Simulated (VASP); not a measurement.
# A first-principles U for Fe2As, part 2 of 4

What U does Fe2As call for? The start is a cell from a database of measured crystal structures.

VASP 6.6.1, plane waves and PAW; the level of theory is named at each step.

Still holding for the runs below: The magnetic state follows from one typed start and may not be the lowest. The k-mesh is coarse for a metal.

So far: The structure; Ground state.

The database entry behind the starting cell is an old determination (1935), so it need not match the best structure at ambient conditions.

## Step 3: Shifted potential, frozen density, alpha -0.2

This step: PBEsol, with a shift of one shell's potential, spin-polarised from a ferromagnetic start; plane waves and PAW (Fe, Fe, As) (VASP 6.6.1).

With the density held, the shell's charge shows the bare response.

INCAR

```
SYSTEM = Fe2As
PREC = Accurate
ENCUT = 350
EDIFF = 1E-06
NELM = 150
ISMEAR = 1
SIGMA = 0.1
LREAL = .FALSE.
ALGO = Normal
GGA = PS
NBANDS = 30
ISPIN = 2
MAGMOM = 3 3 3 3 0 0
LMAXMIX = 4
LORBIT = 11
LWAVE = .FALSE.
LCHARG = .FALSE.
KPAR = 2
AMIX = 0.2
BMIX = 1E-04
AMIX_MAG = 0.8
BMIX_MAG = 1E-04
LDAU = .TRUE.
LDAUTYPE = 3
LDAUL = 2 -1 -1
LDAUU = -0.2 0 0
LDAUJ = -0.2 0 0
ICHARG = 11
```

POSCAR

```
Fe2As
1.0
    3.6270000000      0.0000000000      0.0000000000
    0.0000000000      3.6270000000      0.0000000000
    0.0000000000      0.0000000000      5.9730000000
Fe Fe As
1 3 2
Direct
    0.5000000000      0.0000000000      0.6700000000
    0.0000000000      0.5000000000      0.3300000000
    0.5000000000      0.5000000000      0.0000000000
    0.0000000000      0.0000000000      0.0000000000
    0.5000000000      0.0000000000      0.2650000000
    0.0000000000      0.5000000000      0.7350000000
```

KPOINTS

```
Automatic mesh
0
Gamma
4 4 3
0 0 0
```

Potentials, in the order of the species: Fe, Fe and As (PBE family, release 64).

The run starts from files that an earlier step left in the folder.

The run is started by

```bash
$ mpirun -np 2 vasp_std
```

What it wrote:

```text
[banner, memory and clock lines left out]
running    2 mpi-ranks, on    1 nodes
 distrk:  each k-point on    1 cores,    2 groups
 distr:  one band on    1 cores,    1 groups

 POSCAR found type information on POSCAR FeFeAs
 POSCAR found :  3 types and       6 ions
 [... a notice as in an earlier step ...]

 LDA part: xc-table for (Slater+PW92), standard interpolation
 found WAVECAR, reading the header
 WARNING: stress and forces are not correct
 POSCAR, INCAR and KPOINTS ok, starting setup
 FFT: planning ... GRIDC
 FFT: planning ... GRID_SOFT
 FFT: planning ... GRID
 reading WAVECAR
 the WAVECAR file was read successfully
 charge density read from file: CHGCAR, Fe2As
magnetization read from file: component  1
 entering main loop
       N       E                     dE             d eps       ncg     rms          rms(c)
DAV:   1    -0.452528133601E+02   -0.45253E+02   -0.95683E-02  2400   0.263E+00
DAV:   2    -0.452532043349E+02   -0.39097E-03   -0.39097E-03  1440   0.466E-01
DAV:   3    -0.452532058209E+02   -0.14860E-05   -0.14847E-05  1674   0.250E-02
DAV:   4    -0.452532058460E+02   -0.25106E-07   -0.26363E-07   814   0.300E-03
   1 F= -.45253206E+02 E0= -.45253981E+02  d E =0.232416E-02  mag=     6.0691
```

It took 8.2 s on 2 MPI ranks of AMD EPYC 7R43, shared host; peak memory 0.27 GiB.

From OUTCAR (step 3):

```text
 Found     12 irreducible k-points:

   NELECT =      42.0000    total number of electrons

 E-fermi :   6.9247

 spin component 1
 k-point     1 :       0.0000    0.0000    0.0000
  band No.  band energies     occupation
    ...
     20       5.7472      1.00000
     21       6.2502      1.00000
     22       6.2782      1.00000
     23       6.2782      1.00000
     24       6.4748      1.00000
     25       7.3807     -0.00000
     26       8.3086     -0.00000
     27       9.1037      0.00000
     28       9.1037      0.00000
     29       9.1158      0.00000
    ...

 k-point     2 :       0.2500    0.0000    0.0000
  band No.  band energies     occupation
    ...
     20       5.7768      1.00000
     21       5.9984      1.00000
     22       6.2538      1.00000
     23       6.2722      1.00000
     24       6.2963      1.00000
     25       7.4841     -0.00000
     26       7.6100     -0.00000
     27       8.2886     -0.00000
     28       9.6693      0.00000
     29      11.2318      0.00000
    ...

 k-point     3 :       0.5000    0.0000    0.0000
  band No.  band energies     occupation
    ...
     20       5.5212      1.00000
     21       5.7452      1.00000
     22       5.8323      1.00000
     23       6.4346      1.00000
     24       6.4709      1.00000
     25       7.1946     -0.00045
     26       7.2332     -0.00006
     27       9.4958      0.00000
     28       9.5481      0.00000
     29      11.6376      0.00000
    ...

 k-point     4 :       0.2500    0.2500    0.0000
  band No.  band energies     occupation
    ...
     20       5.7537      1.00000
     21       5.9382      1.00000
     22       6.0481      1.00000
     23       6.1653      1.00000
     24       6.1749      1.00000
     25       7.2952     -0.00000
     26       7.6587     -0.00000
     27       7.7001     -0.00000
     28       8.0041     -0.00000
     29      11.4264      0.00000
    ...

  Total       -5.6814002     -5.6814002     -7.1502434      0.0000000      0.0000000      0.0000000
  in kB     -115.8452784   -115.8452784   -145.7953871      0.0000000      0.0000000      0.0000000
  external PRESSURE =    -125.8286479 kB  Pullay stress =       0.0000000 kB

 POSITION                                       TOTAL-FORCE (eV/Angst)
 -----------------------------------------------------------------------------------
      1.81350      0.00000      4.00191         0.000000      0.000000      0.310433
      0.00000      1.81350      1.97109         0.000000      0.000000     -0.323050
      1.81350      1.81350      0.00000         0.000000      0.000000      0.126450
      0.00000      0.00000      0.00000         0.000000      0.000000      0.126450
      1.81350      0.00000      1.58285         0.000000      0.000000     -0.602242
      0.00000      1.81350      4.39015         0.000000      0.000000      0.361958
 -----------------------------------------------------------------------------------
    total drift:                                0.000000     -0.000000      0.275001

  FREE ENERGIE OF THE ION-ELECTRON SYSTEM (eV)
  ---------------------------------------------------
  free  energy   TOTEN  =       -45.2532058460 eV

  energy  without entropy=      -45.2555300049  energy(sigma->0) =      -45.25398057

 total charge
# of ion       s       p       d       tot
------------------------------------------
    1        0.355   0.390   6.016   6.761
    2        0.357   0.391   6.392   7.139
    3        0.418   0.562   6.549   7.528
    4        0.418   0.562   6.549   7.528
    5        1.182   1.552   0.119   2.853
    6        1.181   1.553   0.119   2.853
--------------------------------------------------
tot          3.910   5.009  25.745  34.664

 magnetization (x)
# of ion       s       p       d       tot
------------------------------------------
    1        0.015  -0.001   2.352   2.366
    2        0.013  -0.001   2.117   2.128
    3       -0.004  -0.012   0.907   0.892
    4       -0.004  -0.012   0.907   0.892
    5        0.004  -0.069  -0.006  -0.070
    6        0.005  -0.074  -0.004  -0.074
--------------------------------------------------
tot          0.029  -0.169   6.273   6.133

[... 9 parts as in an earlier step ...]

[... 9 further parts left out ...]
```

This step gave:

```
electronic cycles       : 4
free energy (TOTEN)     : -45.25 eV
energy at zero smearing : -45.25 eV
Fermi energy            : 6.925 eV
```

Spin moment in the PAW sphere by atom:

| atom | spin moment in the PAW sphere (μB) |
| --- | --- |
| Fe1 | 2.37 |
| Fe2 | 2.13 |
| Fe3 | 0.89 |
| Fe4 | 0.89 |
| As5 | -0.07 |
| As6 | -0.07 |

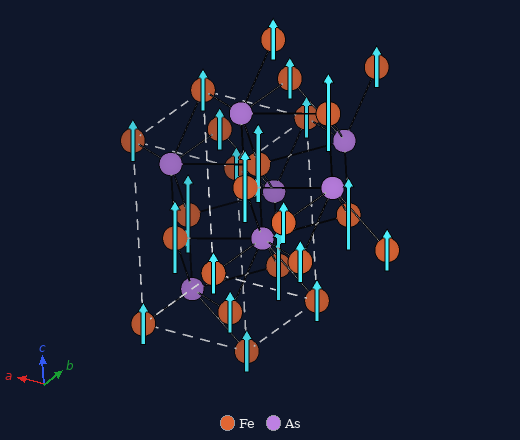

Spin moment in the PAW sphere as arrows, the longest 2.37 μB. Up and down stand for the sign. Arrows give size and sign along the axis of quantisation, drawn up and down the page. Each arrow also spans its atom, so small moments look longer than they are. 1×2×1 cells are drawn. Some periodic images of atoms are drawn too.

Energy at zero smearing: -45.25398 eV.

## Step 4: Shifted potential, relaxed density, alpha -0.2

With self-consistency the other electrons screen the shift.

INCAR, as its differences from that of step 3:

```diff
@@ -27,2 +27 @@
 LDAUJ = -0.2 0 0
-ICHARG = 11
```

POSCAR is that of step 3.

KPOINTS is that of step 3.

The run is started by

```bash
$ mpirun -np 2 vasp_std
```

What it wrote:

```text
[banner, memory and clock lines left out]
running    2 mpi-ranks, on    1 nodes
 distrk:  each k-point on    1 cores,    2 groups
 distr:  one band on    1 cores,    1 groups

 POSCAR found type information on POSCAR FeFeAs
 POSCAR found :  3 types and       6 ions
 [... a notice as in an earlier step ...]

 LDA part: xc-table for (Slater+PW92), standard interpolation
 found WAVECAR, reading the header
 POSCAR, INCAR and KPOINTS ok, starting setup
 FFT: planning ... GRIDC
 FFT: planning ... GRID_SOFT
 FFT: planning ... GRID
 reading WAVECAR
 the WAVECAR file was read successfully
 initial charge from wavefunction
 entering main loop
       N       E                     dE             d eps       ncg     rms          rms(c)
DAV:   1    -0.452512312527E+02   -0.45251E+02   -0.91728E-02  2380   0.255E+00    0.270E+00
DAV:   2    -0.460700699644E+02   -0.81884E+00   -0.40641E+00  2366   0.252E+01    0.152E+01
DAV:   3    -0.452185816934E+02    0.85149E+00   -0.16584E+00  2466   0.222E+01    0.483E-01
DAV:   4    -0.452283354342E+02   -0.97537E-02   -0.50565E-02  1884   0.204E+00    0.855E-01
DAV:   5    -0.452268947909E+02    0.14406E-02   -0.84325E-03  2030   0.133E+00    0.421E-01
DAV:   6    -0.452264928032E+02    0.40199E-03   -0.12304E-03  2194   0.564E-01    0.109E-01
DAV:   7    -0.452264967165E+02   -0.39134E-05   -0.17379E-04  1906   0.158E-01    0.619E-02
DAV:   8    -0.452264935131E+02    0.32035E-05   -0.52896E-05  1884   0.799E-02    0.422E-02
DAV:   9    -0.452264900086E+02    0.35045E-05   -0.13214E-05  1970   0.465E-02    0.176E-02
DAV:  10    -0.452264913545E+02   -0.13460E-05   -0.69810E-06  1268   0.384E-02    0.850E-03
DAV:  11    -0.452264915240E+02   -0.16951E-06   -0.10031E-06   782   0.180E-02
   1 F= -.45226492E+02 E0= -.45227840E+02  d E =0.404523E-02  mag=     6.0672
```

Wall time 17 s (2 MPI ranks); peak memory 0.28 GiB.

OUTCAR, selected parts (step 4):

```text
 Found     12 irreducible k-points:

   NELECT =      42.0000    total number of electrons

 E-fermi :   6.8988

 spin component 1
 k-point     1 :       0.0000    0.0000    0.0000
  band No.  band energies     occupation
    ...
     20       5.6794      1.00000
     21       6.2623      1.00000
     22       6.3107      1.00000
     23       6.3107      1.00000
     24       6.5269      1.00000
     25       7.4286     -0.00000
     26       8.2668     -0.00000
     27       9.1144      0.00000
     28       9.1231      0.00000
     29       9.1231      0.00000
    ...

 k-point     2 :       0.2500    0.0000    0.0000
  band No.  band energies     occupation
    ...
     20       5.7750      1.00000
     21       6.0091      1.00000
     22       6.2687      1.00000
     23       6.2839      1.00000
     24       6.3133      1.00000
     25       7.4951     -0.00000
     26       7.6224     -0.00000
     27       8.2760     -0.00000
     28       9.6760      0.00000
     29      11.2249      0.00000
    ...

 k-point     3 :       0.5000    0.0000    0.0000
  band No.  band energies     occupation
    ...
     20       5.5574      1.00000
     21       5.7653      1.00000
     22       5.7818      1.00000
     23       6.4329      1.00000
     24       6.4437      1.00000
     25       7.2065     -0.00006
     26       7.2088     -0.00005
     27       9.5016      0.00000
     28       9.5173      0.00000
     29      11.6187      0.00000
    ...

 k-point     4 :       0.2500    0.2500    0.0000
  band No.  band energies     occupation
    ...
     20       5.6800      1.00000
     21       5.9159      1.00000
     22       6.0898      1.00000
     23       6.1365      1.00000
     24       6.1876      1.00000
     25       7.3283     -0.00000
     26       7.6558     -0.00000
     27       7.7040     -0.00000
     28       8.0053     -0.00000
     29      11.4169      0.00000
    ...

  Total       -5.3347696     -5.3347696     -7.2505580      0.0000000      0.0000000      0.0000000
  in kB     -108.7773870   -108.7773870   -147.8408280      0.0000000      0.0000000      0.0000000
  external PRESSURE =    -121.7985340 kB  Pullay stress =       0.0000000 kB

 POSITION                                       TOTAL-FORCE (eV/Angst)
 -----------------------------------------------------------------------------------
      1.81350      0.00000      4.00191         0.000000      0.000000      0.195786
      0.00000      1.81350      1.97109         0.000000      0.000000     -0.186702
      1.81350      1.81350      0.00000         0.000000      0.000000      0.009092
      0.00000      0.00000      0.00000         0.000000      0.000000      0.009092
      1.81350      0.00000      1.58285         0.000000      0.000000     -0.273283
      0.00000      1.81350      4.39015         0.000000      0.000000      0.246015
 -----------------------------------------------------------------------------------
    total drift:                                0.000000     -0.000000     -0.000255

  FREE ENERGIE OF THE ION-ELECTRON SYSTEM (eV)
  ---------------------------------------------------
  free  energy   TOTEN  =       -45.2264915240 eV

  energy  without entropy=      -45.2305367536  energy(sigma->0) =      -45.22783993

 total charge
# of ion       s       p       d       tot
------------------------------------------
    1        0.360   0.394   6.281   7.035
    2        0.356   0.389   6.322   7.066
    3        0.417   0.559   6.459   7.435
    4        0.417   0.559   6.459   7.435
    5        1.181   1.549   0.118   2.848
    6        1.181   1.551   0.118   2.850
--------------------------------------------------
tot          3.911   5.001  25.757  34.669

 magnetization (x)
# of ion       s       p       d       tot
------------------------------------------
    1        0.015   0.000   2.222   2.237
    2        0.014  -0.000   2.165   2.178
    3       -0.003  -0.011   0.946   0.932
    4       -0.003  -0.011   0.946   0.932
    5        0.005  -0.068  -0.005  -0.069
    6        0.005  -0.068  -0.005  -0.069
--------------------------------------------------
tot          0.031  -0.160   6.269   6.141

[... 9 parts as in an earlier step ...]

[... 9 further parts left out ...]
```

Numbers from this step:

| Item | Value |
| --- | --- |
| electronic cycles | 11 |
| free energy (TOTEN) | -45.23 eV |
| energy at zero smearing | -45.23 eV |
| Fermi energy | 6.899 eV |

Spin moment in the PAW sphere by atom:

```csv
atom,spin moment in the PAW sphere (μB)
Fe1,2.24
Fe2,2.18
Fe3,0.93
Fe4,0.93
As5,-0.07
As6,-0.07
```

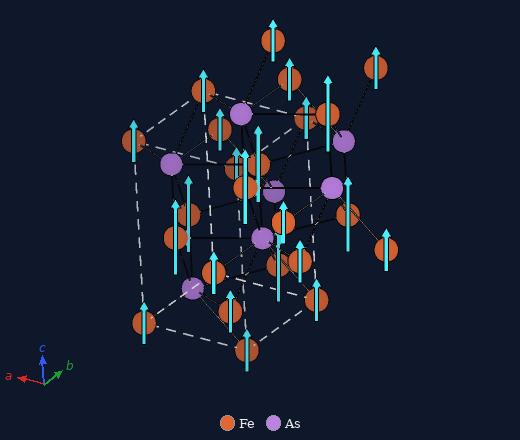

Spin moment in the PAW sphere as arrows, the longest 2.24 μB. Up and down stand for the sign. Arrows give size and sign along the axis of quantisation, drawn up and down the page. Each arrow also spans its atom, so small moments look longer than they are. 1×2×1 cells are drawn. Some periodic images of atoms are drawn too.

Force by atom:

```
atom  x (eV/Å)  y (eV/Å)  z (eV/Å)   size
 Fe1     0.000     0.000     0.196  0.196
 Fe2     0.000     0.000    -0.187  0.187
 Fe3     0.000     0.000     0.009  0.009
 Fe4     0.000     0.000     0.009  0.009
 As5     0.000     0.000    -0.273  0.273
 As6     0.000     0.000     0.246  0.246
```

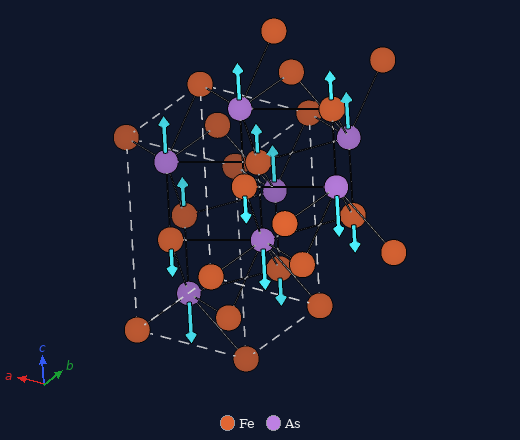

Force as arrows, the longest 0.273 eV/Å. 1×2×1 cells are drawn. Some periodic images of atoms are drawn too.

Energy at zero smearing: -45.22784 eV.

## Step 5: Shifted potential, frozen density, alpha -0.1

INCAR, as its differences from that of step 4:

```diff
@@ -25,3 +25,4 @@
 LDAUL = 2 -1 -1
-LDAUU = -0.2 0 0
-LDAUJ = -0.2 0 0
+LDAUU = -0.1 0 0
+LDAUJ = -0.1 0 0
+ICHARG = 11
```

POSCAR is that of step 4.

KPOINTS is that of step 4.

The run starts from files that an earlier step left in the folder.

The run is started by

```bash
$ mpirun -np 2 vasp_std
```

What it wrote:

```text
[... set-up lines as in an earlier step ...]
 entering main loop
       N       E                     dE             d eps       ncg     rms          rms(c)
DAV:   1    -0.458647931430E+02   -0.45865E+02   -0.24740E-02  2410   0.131E+00
DAV:   2    -0.458648919631E+02   -0.98820E-04   -0.98821E-04  1440   0.235E-01
DAV:   3    -0.458648923271E+02   -0.36399E-06   -0.36398E-06  1546   0.125E-02
   1 F= -.45864892E+02 E0= -.45866047E+02  d E =0.346318E-02  mag=     6.0691
```

Elapsed: 6 s, on 2 MPI ranks; peak memory 0.27 GiB.

From OUTCAR (step 5):

```text
   NELECT =      42.0000    total number of electrons

 E-fermi :   6.8981

 spin component 1
 k-point     1 :       0.0000    0.0000    0.0000
  band No.  band energies     occupation
    ...
     20       5.7053      1.00000
     21       6.2390      1.00000
     22       6.2759      1.00000
     23       6.2759      1.00000
     24       6.4748      1.00000
     25       7.3807     -0.00000
     26       8.2904     -0.00000
     27       9.1028      0.00000
     28       9.1028      0.00000
     29       9.1151      0.00000
    ...

 k-point     2 :       0.2500    0.0000    0.0000
  band No.  band energies     occupation
    ...
     20       5.7613      1.00000
     21       5.9857      1.00000
     22       6.2440      1.00000
     23       6.2611      1.00000
     24       6.2830      1.00000
     25       7.4773     -0.00000
     26       7.6037     -0.00000
     27       8.2744     -0.00000
     28       9.6631      0.00000
     29      11.2284      0.00000
    ...

  Total       -5.8695284     -5.8695284     -7.3281745      0.0000000      0.0000000      0.0000000
  in kB     -119.6812624   -119.6812624   -149.4234492      0.0000000      0.0000000      0.0000000
  external PRESSURE =    -129.5953246 kB  Pullay stress =       0.0000000 kB

 POSITION                                       TOTAL-FORCE (eV/Angst)
 -----------------------------------------------------------------------------------
      1.81350      0.00000      4.00191         0.000000      0.000000      0.244661
      0.00000      1.81350      1.97109         0.000000      0.000000     -0.251553
      1.81350      1.81350      0.00000         0.000000      0.000000      0.062906
      0.00000      0.00000      0.00000         0.000000      0.000000      0.062906
      1.81350      0.00000      1.58285         0.000000      0.000000     -0.401788
      0.00000      1.81350      4.39015         0.000000      0.000000      0.282868
 -----------------------------------------------------------------------------------
    total drift:                                0.000000     -0.000000      0.138953

  FREE ENERGIE OF THE ION-ELECTRON SYSTEM (eV)
  ---------------------------------------------------
  free  energy   TOTEN  =       -45.8648923271 eV

  energy  without entropy=      -45.8683555084  energy(sigma->0) =      -45.86604672

 magnetization (x)
# of ion       s       p       d       tot
------------------------------------------
    1        0.014  -0.001   2.262   2.276
    2        0.013  -0.001   2.141   2.153
    3       -0.003  -0.011   0.941   0.926
    4       -0.003  -0.011   0.941   0.926
    5        0.005  -0.069  -0.006  -0.070
    6        0.005  -0.072  -0.005  -0.072
--------------------------------------------------
tot          0.030  -0.166   6.274   6.139

[... 10 parts as in an earlier step ...]

[... 12 further parts left out ...]
```

Numbers from this step:

```
electronic cycles       : 3
free energy (TOTEN)     : -45.86 eV
energy at zero smearing : -45.87 eV
Fermi energy            : 6.898 eV
```

Spin moment in the PAW sphere by atom:

```csv
atom,spin moment in the PAW sphere (μB)
Fe1,2.28
Fe2,2.15
Fe3,0.93
Fe4,0.93
As5,-0.07
As6,-0.07
```

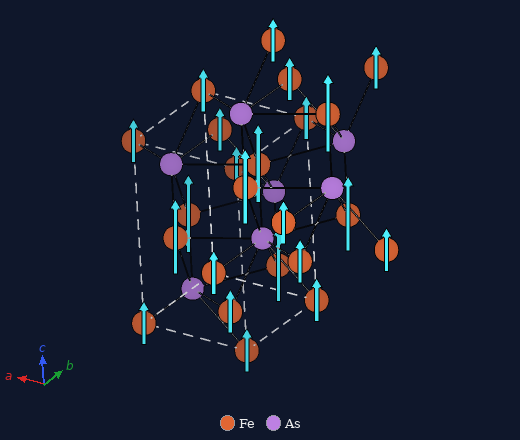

Spin moment in the PAW sphere as arrows, the longest 2.28 μB. Up and down stand for the sign. Arrows give size and sign along the axis of quantisation, drawn up and down the page. Each arrow also spans its atom, so small moments look longer than they are. 1×2×1 cells are drawn. Some periodic images of atoms are drawn too.

Energy at zero smearing: -45.86605 eV.

[end of part 2 of 4]

[Lines on the potential files, build, host, timing and source positions are cut from VASP's logs without a mark.]

[Logs are printed without paths, hosts, clocks, repeated set-up lines and the standing remarks that a program may print on its own settings, such as how far it seeks lower states.]

[Hosts, paths, dates, database ids (printed as entryN), source tags and the programs' standing remarks are cut or masked in the printed files.]

[Runs that stopped without an error message from VASP are left out.]

[In band tables of VASP the shares of atoms and orbitals are scaled to a sum of 1 inside the atoms' spheres.]
